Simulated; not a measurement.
# Charge state −1 of Mg_Sr in SrBr2 (Pnma), part 2 of 2

Aim: the structure, spin and electronic states of Mg_Sr in SrBr2 (Pnma) with charge −1. The model is a cell of 48 host atoms with 1 Sr taken out and 1 Mg put in.

Plane-wave PAW DFT, PBEsol; relaxation and single points of a defect supercell at fixed charge in a uniform background.

So far: The structure; Relaxing the atoms, PBEsol.

## Step 3: Single point

Level of this step: plane-wave PAW DFT, PBEsol; single point of a charged defect supercell on the structure relaxed with PBEsol.

This run also reports how far each state near the gap is spread, and the spin density at the nuclei.

Contents of qm1_M1.point/input.yaml:

```yaml
crystal:
  checkpoint: "../qm1_M1.relax.run"
  host: checkpoint
total_charge: -1
basis:
  ecutwfc: 420
  xc_grid: 2
hamiltonian:
  xc: pbesol
kpoints:
  mp_grid: { grid: [1, 1, 1] }
magnetization:
  spin_polarized: true
  initial_magnetization: 1
  spin_locking: { lock_magnetization: hard }
scf:
  occupations: { method: fixed }
  max_iter: 80
output:
  forces: true
  eigenvalues: true
  charged_corrections:
    epsilon: [3.26, 3.26, 3.29]
    static_epsilon: [6.43, 6.55, 6.35]
    defect_position: [0.690687, 0.649867, 0.70918]
  eigenstates: { localisation: true }
  populations: true
  efg: {}
  band_densities: [{ bands: [v1, v1] }, { bands: [c1, c1] }]
  write_density: true
  write_potential: true
  volumetric_format: npy
checkpoint:
  read: "../qm1_M1.relax.run"
  write: "../qm1_M1.point.run"
  compress: false
  write_wavefunctions: false
  write_every: 100000
```

Command:

```console
$ dft run input.yaml --threads 4 --pin off --max-ram 6594MiB --backend cpu --events-out ev --progress --plain --runs-dir out
```

Numbers of over 12 decimals in the logs are rounded to 6 here.

The program printed:

```text
[...]
crystal.checkpoint: the structure is that of <dir>, a `relax` run, at its step 6: its result, under pbesol at a charge of -1 e; 48 atoms read, 0 with a starting moment; crystal.structure_sha256 for this input is
Sr: output.efg is read without spin–orbit coupling, which moves field gradients at and beside such atoms by some per cent and up to a factor of two; PAW files take it under magnetization.noncollinear and magnetization.spin_orbit
[...]
Crystal: 48 atoms, lattice volume = 1620.549 Å³
Basis set: ecut = 420 eV, 31671 PW (Γ), exchange–correlation on 200×200×200 points (8 copies of the dense FFT grid, shifted against one another)
Bands: 241, of which v1, the nominal top of the filled ones, is band 193 counted from 1 (192 counted from 0)
Symmetry: 1 space group operations
[...]
k-points: 1
[...]
Starting moments: Σ|m| = 1 μB on 48 of 48 sites; this step starts from the density that it was given
[...]
SCF iter   1: F=—  HF=-141955.703871 eV  |F-HF|=—  |Δ(HF+E_count)|=         —  Δρ=4.16e-7 (↑4.16e-7 ↓3.97e-7)  dr2=1.98e-8  dr2_m=6.84e-11  M=1.000 μB ∫|m|=1.070 μB  β_m=0.30  ethr=1.61e-11  ⟨swp⟩=4.0  Hψ=1192  notcnv=0
[...]
SCF iter   2: F=-141955.703871 eV  HF=-141955.703871 eV  |F-HF|=1.31e-8  |Δ(HF+E_count)|=   5.79e-9  Δρ=3.12e-7 (↑3.12e-7 ↓2.96e-7)  dr2=1.29e-8  dr2_m=3.88e-11  M=1.000 μB ∫|m|=1.070 μB  ethr=5.13e-12  ⟨swp⟩=8.0  Hψ=2636  notcnv=0
SCF 1 converged in 2 iterations: F = -141955.703871 eV  dr2 = 1.29e-8
[...]
SCF converged after 2 iterations
Magnetization: 1.0000 μB (193.0000 up, 192.0000 down)
Absolute magnetization: 1.0731 μB (∫|ρ↑−ρ↓|, with the PAW one-centre terms)
[...]
Per-site moments (μB) at R_I (Å): [(0.0050452, 1.247758), (0.00560012, 1.244957), (0.00503406, 1.247813), [... 45 left out ...]
Free energy (F): -141955.703871 eV
[...]
Internal energy: -141955.703871 eV  (E = F + TS)
E sigma→0 (E₀):  -141955.703871 eV
Fermi energy:    6.417582 (↑ 6.417582, ↓ 2.719588) eV
[...]
--- Forces (eV/Å), atoms counted from 1 ---
  atom   1  Sr     0.00799115     0.00591614    -0.00658127
  atom   2  Sr    -0.00294262    -0.00205857    -0.00186812
  [... 11 atoms left out ...]
  atom  14  Sr     0.00318309    -0.00002127     0.00807445
  [... 1 atom left out ...]
  atom  16  Mg    -0.00719910    -0.00117254    -0.01017308
  [... 3 atoms left out ...]
  atom  20  Br     0.00302693     0.00007778    -0.00795415
  atom  21  Br    -0.00051007     0.01029302     0.00368520
  [... 1 atom left out ...]
  atom  23  Br    -0.00198217    -0.01244574     0.00316503
  [... 10 atoms left out ...]
  atom  34  Br     0.00459223    -0.00296945    -0.00222648
  [... 1 atom left out ...]
  atom  36  Br     0.00328931     0.00316798    -0.00021405
  [... 3 atoms left out ...]
  atom  40  Br    -0.00351728     0.00035087     0.00464861
  [... 3 atoms left out ...]
  atom  44  Br     0.00414949    -0.00009173     0.00381804
  [... 4 atoms left out ...]
  max |Σ_I F_I| component: 4.37e-5 eV/Å
--- PAW observables at the nuclei: V_zz in 10²¹ V/m², potentials from the cell's mean, atoms counted from 1 ---
  atom   1  Sr V_zz =    +1.190598   η = 0.3704   by run symmetry: allowed
            electrostatic potential = -5505.411504 V   contact ρ = 400381.048151 e/Å³   contact ρ_s (e/Å³): all electrons +0.233979, valence +0.232077
  [... 24 lines on atoms farther from the defect left out ...]
  atom  14  Sr V_zz =    -2.265868   η = 0.7735   by run symmetry: allowed
[...]
atom  16  Mg V_zz =    +0.608626   η = 0.0594   by run symmetry: allowed
[...]
atom  20  Br V_zz =    +4.398520   η = 0.1272   by run symmetry: allowed
[...]
atom  21  Br V_zz =    +4.256430   η = 0.5437   by run symmetry: allowed
[...]
atom  23  Br V_zz =    +4.234508   η = 0.5398   by run symmetry: allowed
[...]
atom  34  Br V_zz =    +8.386181   η = 0.8264   by run symmetry: allowed
[...]
atom  36  Br V_zz =    +8.389906   η = 0.8276   by run symmetry: allowed
[...]
atom  40  Br V_zz =    -6.960201   η = 0.9841   by run symmetry: allowed
[...]
atom  44  Br V_zz =    +3.327923   η = 0.3082   by run symmetry: allowed
[...]
F Makov-Payne    = n/a  (the rows are of the electrons' constant alone; dft place-levels tells what screens the charge)
[...]
--- Band table (eV) ---
[...]
--- Löwdin populations: 48 sites ---
  site symbol       q [e]    m [muB]
     0     Sr      8.4326     0.0131
     1     Sr      8.4340     0.0145
  [... 11 atoms left out ...]
    13     Sr      8.4461     0.0271
  [... 1 atom left out ...]
    15     Mg      8.9368     0.4568
  [... 3 atoms left out ...]
    19     Br      7.6747     0.0126
    20     Br      7.6803     0.0119
  [... 1 atom left out ...]
    22     Br      7.6803     0.0120
  [... 10 atoms left out ...]
    33     Br      7.6794     0.0248
  [... 1 atom left out ...]
    35     Br      7.6795     0.0247
  [... 3 atoms left out ...]
    39     Br      7.6802     0.0247
  [... 3 atoms left out ...]
    43     Br      7.6779     0.0101
  [... 4 atoms left out ...]
  spilling = 0.010002 (of n_electrons = 385.000000)
--- Band densities, each state counted as filled ---
  window                                       electrons  max residual (eV)  cut levels
  bands: [v1, v1]                    1.000000 + 1.000000             2.6e-5           0
  bands: [c1, c1]                    1.000000 + 1.000000             2.1e-4           0
```

The job ended after 19 s (4 threads of Arm Neoverse V2, shared host; peak memory 2.6 GiB; 71 s of CPU time).

From eigenstates.tsv, first k-point; energies on the run's zero. The participation number counts the atoms that a state is spread over, of 48; bands count from 0.

```csv
spin,band,energy (eV),occupation,participation,largest share on,share
down,186,2.471,1.00,16.0,Br38,0.14
down,187,2.521,1.00,21.5,Br40,0.09
down,188,2.559,1.00,19.2,Br36,0.08
down,189,2.589,1.00,8.2,Br36,0.20
down,190,2.620,1.00,5.9,Br40,0.36
down,191,2.720,1.00,23.4,Br44,0.09
down,192,6.789,0.00,13.4,Mg16,0.24
down,193,7.399,0.00,34.7,Mg16,0.10
down,194,7.656,0.00,34.2,Sr13,0.06
down,195,7.846,0.00,36.4,Sr5,0.05
down,196,7.945,0.00,14.6,Sr12,0.16
up,187,2.514,1.00,22.4,Br40,0.08
up,188,2.549,1.00,19.4,Br40,0.09
up,189,2.575,1.00,8.4,Br36,0.20
up,190,2.602,1.00,6.8,Br40,0.32
up,191,2.712,1.00,24.4,Br44,0.09
up,192,6.418,1.00,6.8,Mg16,0.36
up,193,7.305,0.00,43.7,Mg16,0.06
up,194,7.614,0.00,35.5,Sr13,0.06
up,195,7.829,0.00,36.6,Sr5,0.05
up,196,7.916,0.00,16.2,Sr12,0.15
up,197,7.935,0.00,18.4,Sr5,0.11
```

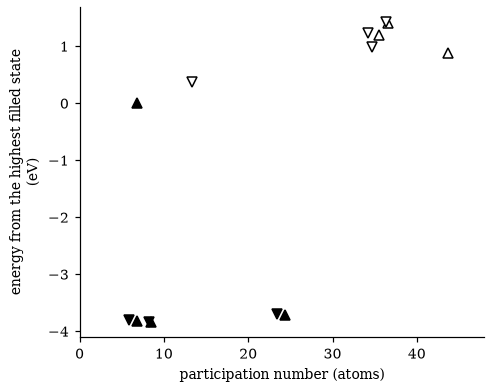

States next to the filling edge at the first k-point: energy against spread. Filled marks are occupied, open marks empty; triangles up and down are the spins.

Under PBEsol at the zone centre alone, the highest filled state is spin up, spread over 7 of 48 atoms, and the lowest empty one, 0.37 eV above it, is spin down, spread over 13 of 48 atoms.

Löwdin populations of the atoms near the centre, and their excess over far atoms of the same element, which can also hold differences between inequivalent host sites (the log counts sites from 0):

```csv
atom,distance from the centre (Å),electrons,excess
Mg16,0.02,8.937,-
Br36,2.86,7.679,0.001
Br34,2.86,7.679,0.001
Br40,2.91,7.680,0.002
Br20,3.14,7.675,-0.003
Br21,3.14,7.680,0.002
Br23,3.15,7.680,0.002
Br44,3.18,7.678,0.000
```

The largest moments in the atoms' spheres: Mg16 0.24, Br40 0.02, Sr14 0.01, Br34 0.01, Br36 0.01, Br20 0.01 μB.

Isotropic hyperfine couplings from the contact spin densities (Fermi contact term with core polarisation, no dipolar part), the largest:

```csv
atom,isotope,distance from the centre (Å),contact spin density (e/Å³),A (MHz)
Br34,79Br,2.86,2.26,376.7
Br36,79Br,2.86,2.26,376.6
Br40,79Br,2.91,2.03,338.2
Mg16,25Mg,0.02,8.17,-331.4
Br20,79Br,3.14,1.88,313.8
Br23,79Br,3.15,1.48,246.4
Br21,79Br,3.14,1.47,245.4
Br44,79Br,3.18,1.14,189.7
Br46,79Br,6.83,0.568,94.5
Br42,79Br,5.64,0.530,88.3
```

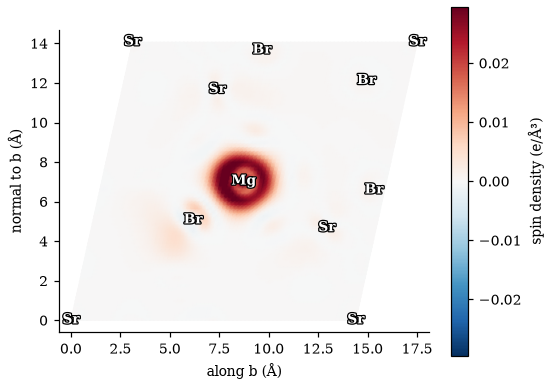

Spin density in the bc plane at fractional x = 0.693, through the centre, with atoms of Sr and Mg and Br within 0.45 Å of it.

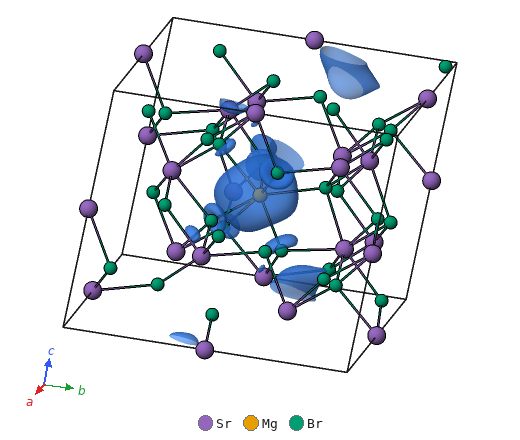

Surface of spin density = 0.0043 e/Å³, which holds about 50 % of the integral of its size. Bonds to atoms that aren't drawn are left out.

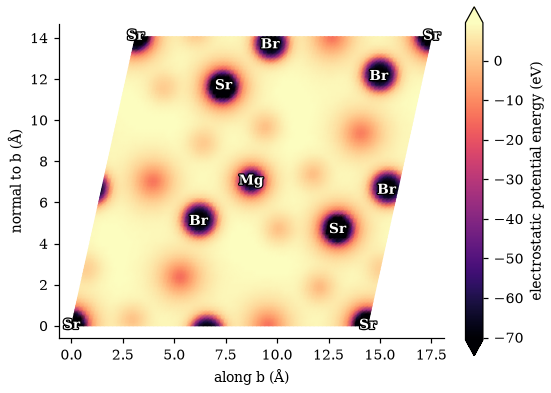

Electrostatic potential energy in the bc plane at fractional x = 0.693, through the centre, with atoms of Sr and Mg and Br within 0.45 Å of it. With pseudopotentials it is smooth inside the atoms' cores, unlike the true potential.

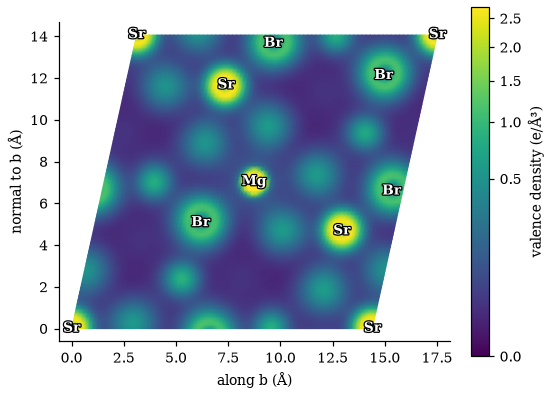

Valence density in the bc plane at fractional x = 0.693, through the centre, with atoms of Sr and Mg and Br within 0.45 Å of it. It is the smooth field of the valence electrons, not physical close to the nuclei. The colour scale is stretched toward low values.

## Step 4: A twin run

The first relaxation is repeated from another random start, with a change in its input.

Contents of qm1_M1.try0/input.yaml:

```yaml
crystal:
  lattice:
    - [-11.22793381, 4.68531592, 7.70129126]
    - [11.22793381, -4.68531592, 7.70129126]
    - [11.22793381, 4.68531592, -7.70129126]
  atoms:
    - { symbol: Sr, position: [0.19314352, 0.48405612, 0.5409126] }
    - { symbol: Sr, position: [0.19314352, 0.98405612, 0.0409126] }
[... 1 atom line left out ...]
    - { symbol: Sr, position: [0.69314352, 0.98405612, 0.5409126] }
[... 9 atom lines left out ...]
    - { symbol: Sr, position: [0.19314352, 0.65223092, 0.2090874] }
[... 1 atom line left out ...]
    - { symbol: Mg, position: [0.69314352, 0.65223092, 0.7090874] }
[... 3 atom lines left out ...]
    - { symbol: Br, position: [0.68381486, 0.50404352, 0.57022867] }
    - { symbol: Br, position: [0.31618514, 0.49595648, 0.42977133] }
[... 1 atom line left out ...]
    - { symbol: Br, position: [0.81618514, 0.49595648, 0.92977133] }
[... 10 atom lines left out ...]
    - { symbol: Br, position: [0.06503834, 0.75249442, 0.93745608] }
[... 1 atom line left out ...]
    - { symbol: Br, position: [0.56503834, 0.75249442, 0.43745608] }
[... 3 atom lines left out ...]
    - { symbol: Br, position: [0.56503834, 0.62758227, 0.81254392] }
[... 3 atom lines left out ...]
    - { symbol: Br, position: [0.81618514, 0.88641381, 0.82022867] }
[... 3 atom lines left out ...]
    - { symbol: Br, position: [0.93496166, 0.74750558, 0.56254392] }
  host:
    repeats: [1, 1, 1]
    atoms:
      - { symbol: Sr, position: [0.19314352, 0.48405612, 0.5409126] }
      - { symbol: Sr, position: [0.19314352, 0.98405612, 0.0409126] }
      # ... 46 more atoms of the perfect host
total_charge: -1
basis:
  ecutwfc: 420
  xc_grid: 2
hamiltonian:
  xc: pbesol
kpoints:
  mp_grid: { grid: [1, 1, 1] }
magnetization:
  spin_polarized: true
  initial_magnetization: 1
  spin_locking: { lock_magnetization: hard }
scf:
  occupations: { method: fixed }
  max_iter: 80
output:
  forces: true
  charged_corrections:
    epsilon: [3.26, 3.26, 3.29]
    static_epsilon: [6.43, 6.55, 6.35]
    defect_position: [0.690687, 0.649867, 0.70918]
relax:
  f_tol: 0.02
  max_steps: 40
  random_displacement: { amplitude: 0.05, seed: 192 }
  constraints:
    - { sites: [0, 1, 2, 3, 4, 5, 6, 7, 8, 9, 10, 11, 12, 13, 14, 16, 17, 18, 21, 23, 24, 25, 26, 27, 28, 29, 30, 31, 32, 34, 36, 37, 38, 40, 41, 42, 44, 45, 46, 47], fix: xyz }
```

The program printed:

```text
[...]
Crystal: 48 atoms, lattice volume = 1620.549 Å³
Basis set: ecut = 420 eV, 31671 PW (Γ), exchange–correlation on 200×200×200 points (8 copies of the dense FFT grid, shifted against one another)
Bands: 241, of which v1, the nominal top of the filled ones, is band 193 counted from 1 (192 counted from 0)
Symmetry: 1 space group operations
k-points: 1
[...]
Starting moments: Σ|m| = 1 μB on 48 of 48 sites
[...]
SCF iter   1: F=—  HF=-141975.636865 eV  |F-HF|=—  |Δ(HF+E_count)|=         —  Δρ=1.84e-2 (↑1.81e-2 ↓1.84e-2)  dr2=5.73e1  dr2_m=9.77e-3  M=1.000 μB ∫|m|=1.005 μB  β_m=0.30  ethr=3.10e-3  ⟨swp⟩=9.0  Hψ=2252  notcnv=0  defer=94
[...]
SCF iter   9: F=-141955.570666 eV  HF=-141955.570665 eV  |F-HF|=9.27e-7  |Δ(HF+E_count)|=   2.33e-5  Δρ=3.29e-6 (↑3.29e-6 ↓3.14e-6)  dr2=8.49e-7  dr2_m=3.09e-9  M=1.000 μB ∫|m|=1.060 μB  ethr=2.48e-9  ⟨swp⟩=4.5  Hψ=1377  notcnv=0
SCF 1 converged in 9 iterations: F = -141955.570666 eV  dr2 = 8.49e-7
[...]
relax step   1: F+E_penalty+E_count = -141955.57066634 eV  Δ(F+E_penalty+E_count) = +0.000e0 eV  max|allowed force component| = 1.597e-1 eV/Å  Δτ_max = 0.0000 Å  (9 SCF iters, dr2 threshold 1.00e-5 eV, accepted)
[...]
relax step   2: F+E_penalty+E_count = -141955.61131333 eV  Δ(F+E_penalty+E_count) = -4.065e-2 eV  max|allowed force component| = 1.085e-1 eV/Å  Δτ_max = 0.0711 Å  (5 SCF iters, dr2 threshold 1.59e-6 eV, accepted)
[...]
[... 1 atom left out ...]
  atom  23  Br     0.00049852    -0.00201046     0.00294286
  [... 10 atoms left out ...]
  atom  34  Br    -0.00092959     0.00321045    -0.00495133
  [... 1 atom left out ...]
  atom  36  Br    -0.00078407     0.00160387    -0.00764941
  [... 3 atoms left out ...]
  atom  40  Br    -0.00845949    -0.00245724     0.01033581
  [... 3 atoms left out ...]
  atom  44  Br     0.00565172    -0.00043890     0.00485689
  [... 4 atoms left out ...]
  max |Σ_I F_I| component: 2.17e-5 eV/Å
[...]
E_corr1          = +0.198048  (monopole, in the medium of both constants, with the held ions' static answer)
[...]
--- Band table (eV) ---
[...]
--- Relaxed structure (5 steps of the walk, 5 accepted, 0 SCFs on fresh bases) ---
  F+E_penalty+E_count = -141955.63735835 eV   max|allowed force component| = 1.034e-2 eV/Å
  atoms:
    - { symbol: Sr, position: [0.19314352, 0.484056, 0.5409126] }
    - { symbol: Sr, position: [0.19314352, 0.984056, 0.040913] }
    [... 1 atom left out ...]
    - { symbol: Sr, position: [0.69314352, 0.98405612, 0.5409126] }
    [... 9 atoms left out ...]
    - { symbol: Sr, position: [0.19314352, 0.65223092, 0.209087] }
    [... 1 atom left out ...]
    - { symbol: Mg, position: [0.692060, 0.649357, 0.707465] }
    [... 3 atoms left out ...]
    - { symbol: Br, position: [0.683267, 0.502419, 0.569246] }
    - { symbol: Br, position: [0.316034, 0.496015, 0.428976] }
    [... 1 atom left out ...]
    - { symbol: Br, position: [0.817027, 0.495900, 0.930096] }
    [... 10 atoms left out ...]
    - { symbol: Br, position: [0.044227, 0.750048, 0.928811] }
    [... 1 atom left out ...]
    - { symbol: Br, position: [0.571053, 0.750166, 0.455443] }
    [... 3 atoms left out ...]
    - { symbol: Br, position: [0.565564, 0.623268, 0.807903] }
    [... 3 atoms left out ...]
    - { symbol: Br, position: [0.818855, 0.891833, 0.822955] }
    [... 4 atoms left out ...]
[key lines of the parts left out:]
SCF converged after 3 iterations
Magnetization: 1.0000 μB (193.0000 up, 192.0000 down)
Free energy (F): -141955.637358 eV
Fermi energy:    6.484719 (↑ 6.484719, ↓ 2.789201) eV
```

Run time: 70 s. Hardware: 4 threads; peak memory 2.6 GiB.

The run converged with other settings, drawn as a test and not checked for convergence; the results below rest on the first set.

What was changed: neighbours alone relax (within 3.6 A).

Its energy stands 0.067 eV above that of the sound run.

From the caveats of place-levels on the PBEsol run of this state at the zone centre alone, each cut to its opening words:

- charge −1 (1 μB): how wide its charge is, is not read beside other atoms or cores, and a band state would take no correction
- charge −1 (1 μB): its only k-point is the zone centre, where a defect's energies can be off by tenths of an eV or more
- charge −1 (1 μB): its displacements don't fall off away from the defect: farther atoms stand 0.029 Å off the host's places
- charge −1 (1 μB): flagged: stability check not made

## Step 5: Results

```yaml
charge: −1
total_moment: 1.00 μB, locked in the input
energy_gained_in_the_first_finished_relaxation_of_this_state_as_set_up: 0.34 eV, from the randomly displaced start
largest_displacement_from_the_ideal_sites: 0.19 Å
neighbours_of_mg16: Br 2.85, Br 2.85, Br 2.92, Br 3.13, Br 3.15, Br 3.16, Br 3.17 Å
correction_by_place_levels_image_charge_and_alignment_pbesol: 0.36 eV
move_of_mg16_off_its_site: 0.02 Å
highest_filled_state_at_the_first_k_point: spin up, spread over 7 of 48 atoms
lowest_empty_state_at_the_first_k_point: 0.37 eV above it, spin down, spread over 13 of 48 atoms
largest_contact_hyperfine_coupling: 377 MHz (79Br, Br34)
```

What this shows: At charge −1 the cell relaxes by 0.34 eV from its start (a figure that depends in part on that start) in its first finished relaxation; after the last one (PBEsol) atoms stand up to 0.19 Å from the ideal sites; at the first k-point the highest filled state is spread over 7 of 48 atoms and the lowest empty one lies 0.37 eV above it. place-levels (PBEsol) holds charge −1 at 1 μB, and puts (0/−1) at 4.21 eV above the valence top, with a gap of 4.42 eV. The energy fell by 0.336 eV from the randomly displaced start; against the sites as typed, Br36 ends farthest off, by 0.19 Å, once the mean shift is taken out. Keep in mind: sampling at the zone centre alone can move energies of charged and open-shell states by tenths of an eV or more in cells of this size; PBEsol makes the gap too small and tends to spread out bound carriers.

[Logs are printed without paths, hosts, clocks, repeated set-up lines and the standing remarks that a program may print on its own settings, such as how far it seeks lower states.]

[Hosts, paths, dates, database ids (printed as entryN), source tags and the programs' standing remarks are cut or masked in the printed files.]

[A defect's name tells the site on which it was built; relaxed atoms can leave that site.]

[For some hosts the program warned that the k-mesh of the response run may be too coarse for force constants and the static dielectric constant; such warnings are not shown here.]
